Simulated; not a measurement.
**Rh12H4C: geometry relaxation (part 1 of 3)**

System: Rh12H4C (slab, 17 atoms in the cell).
Method: DFT PBE+D3(BJ), scalar-relativistic, plane waves, PAW, no spin polarisation.

The structure derives from an entry of the Crystallography Open Database. The input holds or restrains some coordinates. Forces given for the steps count only the free coordinates. It belongs to a series of runs on one base structure; here: 1 CH4 a cell, flat, over a bridge Rh-Rh site. Figures and captions count atoms from 1; the log counts them from 0 in places.

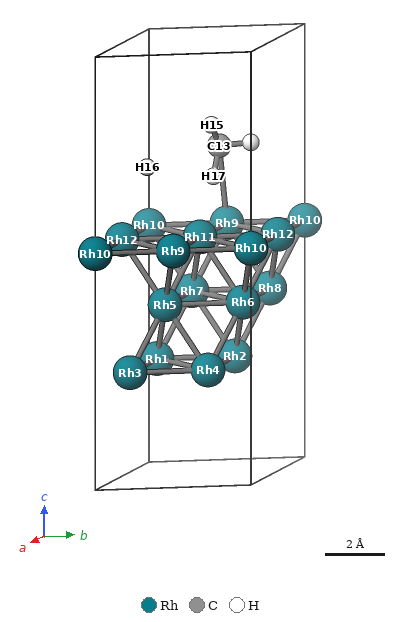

The input geometry (ball-and-stick view of the cell of the calculation, with the vacuum cut short, seen slightly off an axis; atoms are numbered from 1 in the order of the input). An atom can appear more than once, as a periodic image.

Input
```yaml
crystal:
  lattice:
    - [5.3647950069, 0.0, 0.0]
    - [-2.6823975034, 4.646048762, 0.0]
    - [0.0, 0.0, 24.1850367805]
  atoms:
    - { symbol: Rh, position: [0.3333333333, 0.1666666667, 0.3307830405] }
    - { symbol: Rh, position: [0.3333333333, 0.6666666667, 0.3307830405] }
    - { symbol: Rh, position: [0.8333333333, 0.1666666667, 0.3307830405] }
    - { symbol: Rh, position: [0.8333333333, 0.6666666667, 0.3307830405] }
    - { symbol: Rh, position: [0.6666666667, 0.3333333333, 0.4197339081] }
    - { symbol: Rh, position: [0.6666666667, 0.8333333333, 0.4197339081] }
    - { symbol: Rh, position: [0.1666666667, 0.3333333333, 0.4197339081] }
    - { symbol: Rh, position: [0.1666666667, 0.8333333333, 0.4197339081] }
    - { symbol: Rh, position: [0.0, 0.5, 0.5086755025] }
    - { symbol: Rh, position: [0.0, 0.0, 0.5086755025] }
    - { symbol: Rh, position: [0.5, 0.5, 0.5086755025] }
    - { symbol: Rh, position: [0.5, 0.0, 0.5086755025] }
    - { symbol: C, position: [0.1462970185, 0.501043387, 0.6247886192] }
    - { symbol: H, position: [0.1290413317, 0.6983631639, 0.6272943008] }
    - { symbol: H, position: [0.2780476168, 0.4973176215, 0.6597895997] }
    - { symbol: H, position: [-0.0719008744, 0.3084927626, 0.6268973611] }
    - { symbol: H, position: [0.25, 0.5, 0.5851690806] }
basis:
  ecutwfc: 420
kpoints:
  mp_grid: { grid: [4, 4, 1] }
hamiltonian:
  xc: pbe
  dispersion: d3bj
scf:
  occupations: { method: gaussian, width: 0.1 }
output:
  forces: true
  eigenvalues: true
  write_density: true
  write_potential: true
  elf: true
  volumetric_format: npy
relax:
  adjacent_minimum: "off"
  f_tol: 0.04
  max_steps: 100
  constraints: [{ sites: [0, 1, 2, 3] }]
efield:
  axis: 3
  dipole_correction: true
  ramp_width: 0.04
```

Run on 4 threads of Intel Xeon @ 2.50GHz (Skylake/Cascade Lake), 32 GiB of memory available, shared host.

Run as:
```bash
dft run input.yaml --threads 4 --pin off --max-ram 10240MiB --backend cpu --events-out ev --progress --plain --runs-dir out
```

The program's output
```
Engine: dft, x86_64-unknown-linux-gnu
Pseudopotentials: kind: paw
Pseudopotential: Rh, paw, valence charge 17, recommended cutoff 420 eV (normal), Rh.paw
Pseudopotential: C, paw, valence charge 4, recommended cutoff 420 eV (normal), C.paw
Pseudopotential: H, paw, valence charge 1, recommended cutoff 420 eV (normal), H.paw
Functional definition: PBE
  parameter kappa = 0.804
  parameter beta = 0.06672455060314922
  exchange = pbe_x(kappa = kappa, mu = beta*pi^2/3)
  correlation = pbe_c(beta = beta)
Crystal: 17 atoms, lattice volume = 602.814 Å³
Basis set: ecut = 420 eV, 11727 PW (Γ), exchange–correlation on 72×72×324 points (8 copies of the dense FFT grid, shifted against one another)
Bands: 128, of which v1, the nominal top of the filled ones, is band 106 counted from 1 (105 counted from 0)
Symmetry: 1 space group operations
Space group: P1 (ITA 1), of the structure as read, at distance tolerance 8.4e-5 Å
k-points: 10 of 16 (time reversal used)
Non-local potential: Rh, projectors of the file, l = 0: 3, l = 1: 2, l = 2: 2, l = 3: 1
Non-local potential: C, projectors of the file, l = 0: 2, l = 1: 2, l = 2: 1
Non-local potential: H, projectors of the file, l = 0: 2, l = 1: 1
PAW form: soft (Blöchl's): semilocal exchange-correlation on the pseudo side does not see the compensation charge
PAW one-centre angular grid: Rh, 590 points (default); XC on 64 Gauss nodes
PAW one-centre angular grid: C, 110 points (default); XC on 64 Gauss nodes
PAW one-centre angular grid: H, 110 points (default); XC on 64 Gauss nodes
Initial density: superposition of atomic densities (neutral atoms: chi_scale 0, normalization atom), corrected by the library's trained network
Initial wavefunctions: pseudopotential atomic-orbital guess
Functional: x = pbe(κ = 0.804, μ = 0.2195149727645171), c = pbe(β = 0.06672455060314922)
SCF iter   1: F=—  HF=-77149.290417 eV  |F-HF|=—  |Δ(HF+E_count)|=         —  Δρ=7.07e-3  dr2=1.98e0  ethr=1.77e-3  p=0.143 e·Å  D=4.31e-2 V/Å  ΔV_dip=-1.04 eV  dr2_dipole=5.46e-1  V_vac-E_F(+/−)=3.83/4.87 eV  ⟨swp⟩=8.3  Hψ=5420  notcnv=0  defer=23
efield: sawtooth ramp at fractional position 0.9753 (placed from the atoms, in the widest stretch of the axis that holds none; the zero of the levels goes with the place), width 0.0400; the density the first Hamiltonian is built on has a dipole p = 0.143 e·Å; the dipole correction subtracts the counter field D = 4.31e-2 V/Å, which shifts the + side's vacuum level by -1.04 eV against the − side's; the planar-averaged density in the ramp window peaks in size at 2.2e-5 e/Å³
preconditioner: auto → LDOS  [metal: Δε(μ)=0.051 eV  Ē_g=5.597 eV  σ=0.100 eV  W_gap=0.28  n_scr=106 (ndim 8)  ℏωp=16.3 eV  f_vac=0.623  D(μ)=24.87/eV (n_scr^D=218)  β→1.0]
SCF iter   2: F=—  HF=-77149.275150 eV  |F-HF|=—  |Δ(HF+E_count)|=   1.53e-2  Δρ=3.30e-3  dr2=6.99e-2  ethr=9.33e-4  p=0.140 e·Å  D=4.19e-2 V/Å  ΔV_dip=-1.01 eV  dr2_dipole=4.27e-3  V_vac-E_F(+/−)=4.07/5.08 eV  ⟨swp⟩=2.0  Hψ=1512  notcnv=0  defer=92
SCF iter   3: F=—  HF=-77149.279489 eV  |F-HF|=—  |Δ(HF+E_count)|=   4.34e-3  Δρ=2.00e-3  dr2=5.02e-2  ethr=3.30e-5  p=0.129 e·Å  D=3.86e-2 V/Å  ΔV_dip=-0.93 eV  dr2_dipole=3.55e-5  V_vac-E_F(+/−)=4.12/5.05 eV  ⟨swp⟩=3.0  Hψ=2669  notcnv=0  defer=92
SCF iter   4: F=—  HF=-77149.273126 eV  |F-HF|=—  |Δ(HF+E_count)|=   6.36e-3  Δρ=7.37e-4  dr2=4.98e-3  ethr=2.37e-5  p=0.129 e·Å  D=3.87e-2 V/Å  ΔV_dip=-0.94 eV  dr2_dipole=4.38e-5  V_vac-E_F(+/−)=4.14/5.07 eV  ⟨swp⟩=2.1  Hψ=1744  notcnv=0  defer=92
SCF iter   5: F=—  HF=-77149.274602 eV  |F-HF|=—  |Δ(HF+E_count)|=   1.48e-3  Δρ=3.12e-4  dr2=2.17e-3  ethr=2.35e-6  p=0.127 e·Å  D=3.80e-2 V/Å  ΔV_dip=-0.92 eV  dr2_dipole=1.99e-9  V_vac-E_F(+/−)=4.15/5.07 eV  ⟨swp⟩=2.6  Hψ=1945  notcnv=0  defer=83
SCF iter   6: F=—  HF=-77149.274576 eV  |F-HF|=—  |Δ(HF+E_count)|=   2.54e-5  Δρ=1.39e-4  dr2=3.00e-4  ethr=1.02e-6  p=0.125 e·Å  D=3.76e-2 V/Å  ΔV_dip=-0.91 eV  dr2_dipole=1.20e-5  V_vac-E_F(+/−)=4.16/5.07 eV  ⟨swp⟩=1.8  Hψ=1379  notcnv=0  defer=83
SCF iter   7: F=—  HF=-77149.274650 eV  |F-HF|=—  |Δ(HF+E_count)|=   7.39e-5  Δρ=5.22e-5  dr2=4.66e-5  ethr=1.41e-7  p=0.125 e·Å  D=3.76e-2 V/Å  ΔV_dip=-0.91 eV  dr2_dipole=9.35e-6  V_vac-E_F(+/−)=4.16/5.07 eV  ⟨swp⟩=2.0  Hψ=1767  notcnv=0  defer=83
SCF iter   8: F=-77149.274672 eV  HF=-77149.274669 eV  |F-HF|=3.55e-6  |Δ(HF+E_count)|=   1.87e-5  Δρ=2.67e-5  dr2=4.54e-6  ethr=1.89e-8  p=0.125 e·Å  D=3.77e-2 V/Å  ΔV_dip=-0.91 eV  dr2_dipole=9.22e-8  V_vac-E_F(+/−)=4.16/5.07 eV  ⟨swp⟩=24.1  Hψ=12615  notcnv=0
SCF 1 converged in 8 iterations: F = -77149.274672 eV  dr2 = 4.54e-6
  Residual-converged pass: ⟨swp⟩=1.0  Hψ=1320  notcnv=0  max |occ|·‖R‖ = 6.9e-9 eV (tolerance 1.0e-8 eV)  dr2=4.54e-6  dr2_onsite=3.71e-7  max |Δocc| = 9.0e-11
  greatest PAW one-centre occupation: 1.000 electrons in one spin orbital (limit 2), on the Rh atom at site 4 (counted from 0), in its partial waves of l = 0
relax step   1: F+E_penalty+E_count = -77149.27467229 eV  Δ(F+E_penalty+E_count) = +0.000e0 eV  max|allowed force component| = 8.959e-1 eV/Å  Δτ_max = 0.0000 Å  (8 SCF iters, dr2 threshold 4.00e-5 eV, accepted)
Initial density: handed on by an earlier stage of this run
Initial wavefunctions: those handed on with the density
iter 1 solved again at ethr=3.78e-4 eV; its pass at ethr=3.10e-3 eV (dr2=8.01e-1 eV) is discarded
SCF iter   1: F=—  HF=-77149.499962 eV  |F-HF|=—  |Δ(HF+E_count)|=         —  Δρ=1.26e-2  dr2=8.06e-1  ethr=3.78e-4  p=0.125 e·Å  D=3.77e-2 V/Å  ΔV_dip=-0.91 eV  dr2_dipole=2.55e-2  V_vac-E_F(+/−)=4.15/5.06 eV  ⟨swp⟩=1.9  Hψ=4124  notcnv=0  defer=93
efield: sawtooth ramp at fractional position 0.9753 (handed on by an earlier solve), width 0.0400; the density the first Hamiltonian is built on has a dipole p = 0.125 e·Å; the dipole correction subtracts the counter field D = 3.77e-2 V/Å, which shifts the + side's vacuum level by -0.91 eV against the − side's; the planar-averaged density in the ramp window peaks in size at 9.7e-6 e/Å³
preconditioner: auto → LDOS  [metal: Δε(μ)=0.044 eV  Ē_g=5.658 eV  σ=0.100 eV  W_gap=0.24  n_scr=106 (ndim 8)  ℏωp=16.3 eV  f_vac=0.622  D(μ)=24.26/eV (n_scr^D=188)  β→1.0]
SCF iter   2: F=—  HF=-77149.412858 eV  |F-HF|=—  |Δ(HF+E_count)|=   8.71e-2  Δρ=3.98e-3  dr2=1.23e-1  ethr=3.78e-4  p=0.056 e·Å  D=1.68e-2 V/Å  ΔV_dip=-0.41 eV  dr2_dipole=5.91e-3  V_vac-E_F(+/−)=4.65/5.06 eV  ⟨swp⟩=3.0  Hψ=1996  notcnv=0  defer=93
SCF iter   3: F=—  HF=-77149.370151 eV  |F-HF|=—  |Δ(HF+E_count)|=   4.27e-2  Δρ=1.11e-3  dr2=1.10e-2  ethr=5.81e-5  p=0.101 e·Å  D=3.04e-2 V/Å  ΔV_dip=-0.73 eV  dr2_dipole=8.76e-5  V_vac-E_F(+/−)=4.33/5.07 eV  ⟨swp⟩=3.0  Hψ=2122  notcnv=0  defer=94
SCF iter   4: F=—  HF=-77149.370559 eV  |F-HF|=—  |Δ(HF+E_count)|=   4.07e-4  Δρ=5.20e-4  dr2=4.78e-3  ethr=5.18e-6  p=0.102 e·Å  D=3.05e-2 V/Å  ΔV_dip=-0.74 eV  dr2_dipole=2.27e-4  V_vac-E_F(+/−)=4.33/5.07 eV  ⟨swp⟩=2.5  Hψ=1781  notcnv=0  defer=94
SCF iter   5: F=—  HF=-77149.370090 eV  |F-HF|=—  |Δ(HF+E_count)|=   4.68e-4  Δρ=2.09e-4  dr2=4.96e-4  ethr=2.26e-6  p=0.100 e·Å  D=2.99e-2 V/Å  ΔV_dip=-0.72 eV  dr2_dipole=2.01e-5  V_vac-E_F(+/−)=4.35/5.07 eV  ⟨swp⟩=2.1  Hψ=1777  notcnv=0  defer=94
SCF iter   6: F=—  HF=-77149.370197 eV  |F-HF|=—  |Δ(HF+E_count)|=   1.07e-4  Δρ=1.13e-4  dr2=2.03e-4  ethr=2.34e-7  p=0.099 e·Å  D=2.96e-2 V/Å  ΔV_dip=-0.72 eV  dr2_dipole=6.78e-6  V_vac-E_F(+/−)=4.36/5.07 eV  ⟨swp⟩=2.3  Hψ=1801  notcnv=0  defer=94
SCF iter   7: F=-77149.370232 eV  HF=-77149.370231 eV  |F-HF|=8.82e-7  |Δ(HF+E_count)|=   3.39e-5  Δρ=3.18e-5  dr2=1.11e-5  ethr=2.37e-8  p=0.098 e·Å  D=2.93e-2 V/Å  ΔV_dip=-0.71 eV  dr2_dipole=2.28e-7  V_vac-E_F(+/−)=4.36/5.07 eV  ⟨swp⟩=23.0  Hψ=13036  notcnv=0
SCF 2 converged in 7 iterations: F = -77149.370232 eV  dr2 = 1.11e-5
relax step   2: F+E_penalty+E_count = -77149.37023203 eV  Δ(F+E_penalty+E_count) = -9.556e-2 eV  max|allowed force component| = 1.654e-1 eV/Å  Δτ_max = 0.1913 Å  (7 SCF iters, dr2 threshold 5.02e-5 eV, accepted)
[... from here on the SCF iterations and repeated set-up lines of each step are left out, up to the last step ...]
SCF 3 converged in 9 iterations: F = -77149.413946 eV  dr2 = 3.80e-7
relax step   3: F+E_penalty+E_count = -77149.41394552 eV  Δ(F+E_penalty+E_count) = -4.371e-2 eV  max|allowed force component| = 1.178e-1 eV/Å  Δτ_max = 0.1945 Å  (9 SCF iters, dr2 threshold 1.71e-6 eV, accepted)
SCF 4 converged in 10 iterations: F = -77149.433699 eV  dr2 = 4.67e-8
relax step   4: F+E_penalty+E_count = -77149.43369897 eV  Δ(F+E_penalty+E_count) = -1.975e-2 eV  max|allowed force component| = 7.990e-2 eV/Å  Δτ_max = 0.1931 Å  (10 SCF iters, accepted)
SCF 5 converged in 7 iterations: F = -77149.439789 eV  dr2 = 1.93e-6
relax step   5: F+E_penalty+E_count = -77149.43978863 eV  Δ(F+E_penalty+E_count) = -6.090e-3 eV  max|allowed force component| = 3.254e-2 eV/Å  Δτ_max = 0.1818 Å  (7 SCF iters, dr2 threshold 2.94e-6 eV, accepted)
SCF 6 converged in 6 iterations: F = -77149.439790 eV  dr2 = 8.54e-10
relax step   6: F+E_penalty+E_count = -77149.43979018 eV  Δ(F+E_penalty+E_count) = -1.556e-6 eV  max|allowed force component| = 3.240e-2 eV/Å  Δτ_max = 0.0000 Å  (6 SCF iters, accepted)
SCF 7 converged in 8 iterations: F = -77149.441327 eV  dr2 = 5.98e-8
relax step   7: F+E_penalty+E_count = -77149.44132744 eV  Δ(F+E_penalty+E_count) = -1.537e-3 eV  max|allowed force component| = 2.436e-2 eV/Å  Δτ_max = 0.1118 Å  (8 SCF iters, accepted)
SCF 8 converged in 9 iterations: F = -77149.443125 eV  dr2 = 1.29e-8
relax step   8: F+E_penalty+E_count = -77149.44312458 eV  Δ(F+E_penalty+E_count) = -1.797e-3 eV  max|allowed force component| = 7.303e-2 eV/Å  Δτ_max = 0.1736 Å  (9 SCF iters, accepted)
SCF 9 converged in 7 iterations: F = -77149.445495 eV  dr2 = 4.02e-7
relax step   9: F+E_penalty+E_count = -77149.44549495 eV  Δ(F+E_penalty+E_count) = -2.370e-3 eV  max|allowed force component| = 1.423e-1 eV/Å  Δτ_max = 0.1942 Å  (7 SCF iters, dr2 threshold 3.01e-6 eV, accepted)
SCF 10 converged in 5 iterations: F = -77149.449916 eV  dr2 = 1.21e-5
relax step  10: F+E_penalty+E_count = -77149.44991566 eV  Δ(F+E_penalty+E_count) = -4.421e-3 eV  max|allowed force component| = 1.557e-1 eV/Å  Δτ_max = 0.1907 Å  (5 SCF iters, dr2 threshold 2.03e-5 eV, accepted)
SCF 11 converged in 6 iterations: F = -77149.455582 eV  dr2 = 6.86e-6
relax step  11: F+E_penalty+E_count = -77149.45558236 eV  Δ(F+E_penalty+E_count) = -5.667e-3 eV  max|allowed force component| = 8.791e-2 eV/Å  Δτ_max = 0.1928 Å  (6 SCF iters, dr2 threshold 2.42e-5 eV, accepted)
SCF 12 converged in 7 iterations: F = -77149.458419 eV  dr2 = 1.94e-6
relax step  12: F+E_penalty+E_count = -77149.45841936 eV  Δ(F+E_penalty+E_count) = -2.837e-3 eV  max|allowed force component| = 2.298e-2 eV/Å  Δτ_max = 0.1921 Å  (7 SCF iters, dr2 threshold 2.46e-6 eV, accepted)
SCF 13 converged in 6 iterations: F = -77149.458421 eV  dr2 = 1.24e-9
relax step  13: F+E_penalty+E_count = -77149.45842112 eV  Δ(F+E_penalty+E_count) = -1.762e-6 eV  max|allowed force component| = 2.298e-2 eV/Å  Δτ_max = 0.0000 Å  (6 SCF iters, accepted)
SCF iter   1: F=—  HF=-77149.510308 eV  |F-HF|=—  |Δ(HF+E_count)|=         —  Δρ=8.42e-3  dr2=2.25e-1  ethr=1.05e-3  p=0.074 e·Å  D=2.23e-2 V/Å  ΔV_dip=-0.54 eV  dr2_dipole=1.38e-4  V_vac-E_F(+/−)=4.56/5.10 eV  ⟨swp⟩=3.2  Hψ=2675  notcnv=0  defer=80
efield: sawtooth ramp at fractional position 0.9753 (handed on by an earlier solve), width 0.0400; the density the first Hamiltonian is built on has a dipole p = 0.074 e·Å; the dipole correction subtracts the counter field D = 2.23e-2 V/Å, which shifts the + side's vacuum level by -0.54 eV against the − side's; the planar-averaged density in the ramp window peaks in size at 6.4e-6 e/Å³
preconditioner: auto → LDOS  [metal: Δε(μ)=0.039 eV  Ē_g=5.654 eV  σ=0.100 eV  W_gap=0.21  n_scr=106 (ndim 8)  ℏωp=16.3 eV  f_vac=0.618  D(μ)=26.29/eV (n_scr^D=230)  β→1.0]
SCF iter   2: F=—  HF=-77149.475004 eV  |F-HF|=—  |Δ(HF+E_count)|=   3.53e-2  Δρ=2.22e-3  dr2=4.15e-2  ethr=1.06e-4  p=0.084 e·Å  D=2.51e-2 V/Å  ΔV_dip=-0.61 eV  dr2_dipole=6.90e-5  V_vac-E_F(+/−)=4.49/5.10 eV  ⟨swp⟩=3.0  Hψ=2053  notcnv=0  defer=85
SCF iter   3: F=—  HF=-77149.457802 eV  |F-HF|=—  |Δ(HF+E_count)|=   1.72e-2  Δρ=3.97e-4  dr2=7.81e-4  ethr=1.96e-5  p=0.077 e·Å  D=2.30e-2 V/Å  ΔV_dip=-0.56 eV  dr2_dipole=8.67e-7  V_vac-E_F(+/−)=4.54/5.10 eV  ⟨swp⟩=3.0  Hψ=1872  notcnv=0  defer=85
SCF iter   4: F=—  HF=-77149.457666 eV  |F-HF|=—  |Δ(HF+E_count)|=   1.36e-4  Δρ=1.18e-4  dr2=1.39e-4  ethr=3.69e-7  p=0.078 e·Å  D=2.35e-2 V/Å  ΔV_dip=-0.57 eV  dr2_dipole=1.07e-5  V_vac-E_F(+/−)=4.53/5.10 eV  ⟨swp⟩=3.0  Hψ=2052  notcnv=0  defer=85
SCF iter   5: F=—  HF=-77149.457632 eV  |F-HF|=—  |Δ(HF+E_count)|=   3.39e-5  Δρ=3.35e-5  dr2=1.42e-5  ethr=6.56e-8  p=0.078 e·Å  D=2.33e-2 V/Å  ΔV_dip=-0.56 eV  dr2_dipole=4.97e-7  V_vac-E_F(+/−)=4.53/5.10 eV  ⟨swp⟩=2.2  Hψ=1787  notcnv=0  defer=85
SCF iter   6: F=—  HF=-77149.458873 eV  |F-HF|=—  |Δ(HF+E_count)|=   1.24e-3  Δρ=1.80e-5  dr2=5.25e-6  ethr=6.71e-9  p=0.077 e·Å  D=2.33e-2 V/Å  ΔV_dip=-0.56 eV  dr2_dipole=2.04e-7  V_vac-E_F(+/−)=4.53/5.10 eV  ⟨swp⟩=2.7  Hψ=2135  notcnv=0  defer=85
SCF iter   7: F=—  HF=-77149.458874 eV  |F-HF|=—  |Δ(HF+E_count)|=   1.08e-6  Δρ=9.55e-6  dr2=1.26e-6  ethr=2.48e-9  p=0.078 e·Å  D=2.33e-2 V/Å  ΔV_dip=-0.56 eV  dr2_dipole=2.60e-8  V_vac-E_F(+/−)=4.53/5.10 eV  ⟨swp⟩=2.0  Hψ=1456  notcnv=0  defer=85
SCF iter   8: F=—  HF=-77149.458875 eV  |F-HF|=—  |Δ(HF+E_count)|=   1.06e-6  Δρ=4.02e-6  dr2=2.42e-7  ethr=5.97e-10  p=0.078 e·Å  D=2.33e-2 V/Å  ΔV_dip=-0.56 eV  dr2_dipole=2.21e-9  V_vac-E_F(+/−)=4.53/5.10 eV  ⟨swp⟩=2.0  Hψ=1704  notcnv=0  defer=85
SCF iter   9: F=-77149.458876 eV  HF=-77149.458876 eV  |F-HF|=7.56e-8  |Δ(HF+E_count)|=   3.47e-7  Δρ=1.35e-6  dr2=3.44e-8  ethr=4.72e-11  p=0.078 e·Å  D=2.33e-2 V/Å  ΔV_dip=-0.56 eV  dr2_dipole=2.39e-9  V_vac-E_F(+/−)=4.53/5.10 eV  ⟨swp⟩=19.8  Hψ=9888  notcnv=0
SCF 14 converged in 9 iterations: F = -77149.458876 eV  dr2 = 3.44e-8
relax step  14: F+E_penalty+E_count = -77149.45887561 eV  Δ(F+E_penalty+E_count) = -4.545e-4 eV  max|allowed force component| = 1.390e-2 eV/Å  Δτ_max = 0.1324 Å  (9 SCF iters, accepted)
```

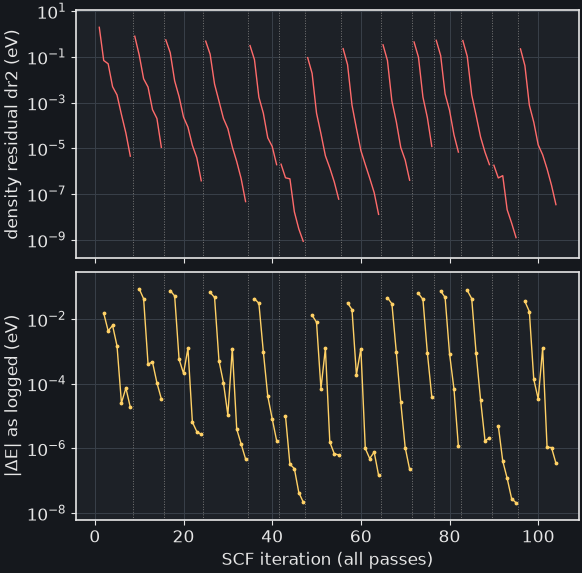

Convergence of the self-consistent field: density residual dr2 and size of the energy change against the SCF iteration. The dotted lines part the SCF passes of the relaxation: geometry steps, rejected trials and re-solves on a re-selected basis. The 14 passes take 5 to 10 iterations each, 104 in all.

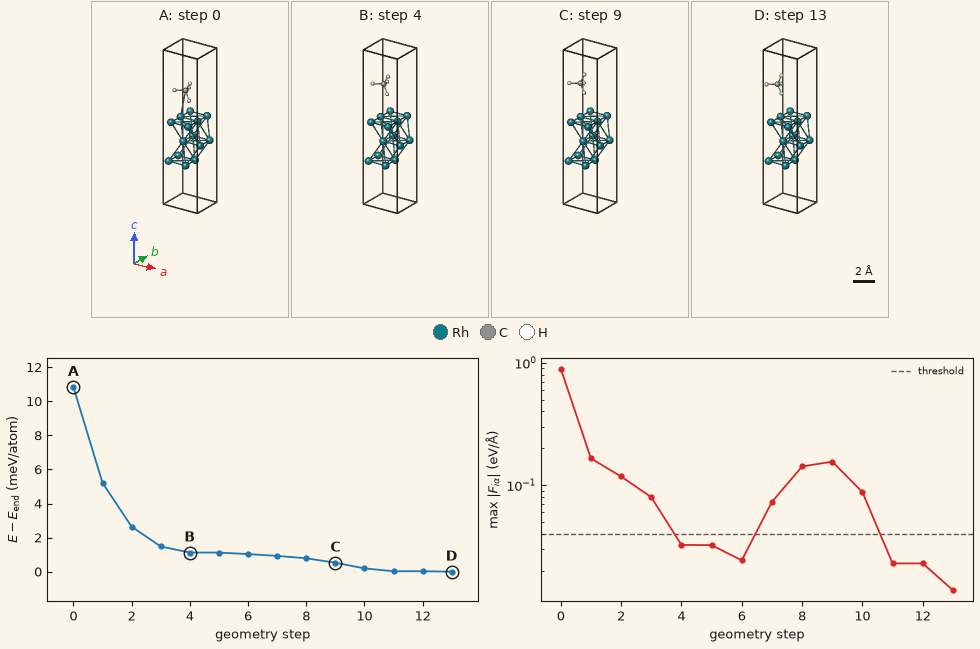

Frames of the restrained relaxation (ball-and-stick view of the cell of the calculation, with the vacuum cut short (origin shifted), seen slightly off an axis) above the curves, on which the letters mark them (the first geometry is step 0 here and step 1 in the log).

The PBE+D3(BJ) relaxation behind this (17 atoms in its input) took 6.8 min (wall time) on 4 threads of Intel Xeon Platinum 8259CL (Skylake/Cascade Lake). The machine was shared, so the time is rough. The program was a development build.
